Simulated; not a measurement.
# AlN: density of states at the surface and inside

A free-standing slab of AlN with (100) faces, 16 atoms in the cell. A PBE calculation by the program (a plane-wave cutoff of 420 eV and 8 × 6 × 1 k-points). Curves are smoothed (Gaussian, σ = 0.15 eV).

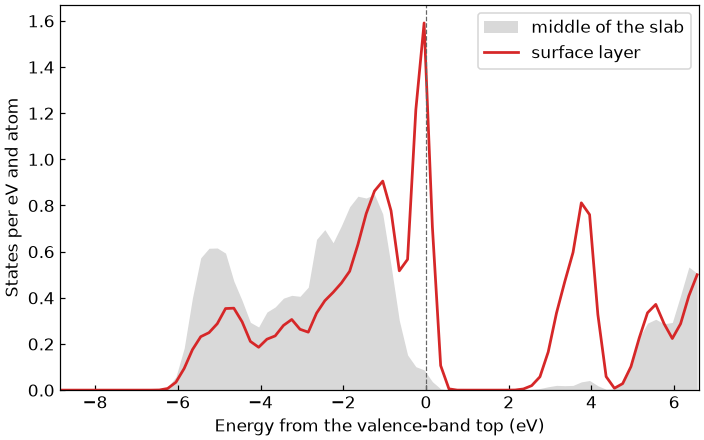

The slab as a whole has a gap of 2.6 eV. Read where the curves reach 6 % of their maximum, the gap is 2.6 eV at the surface and 5.0 eV in the middle, so surface states narrow it. Within 1 eV below zero the surface layer's states are almost purely N 2p (92 %), those in the middle mainly N 2p (87 %) with Al 3p (11 %).

PBE as a rule gives too small a gap. So thin a slab has no true bulk in its middle.

Measured cost: 46 s on 4 threads of Intel Xeon at 2.50GHz (Skylake/Cascade Lake), shared host (SCF, states at listed k-points and DOS, PBE, AlN, 16 atoms, k-mesh 8×6×1, cutoff 420 eV).
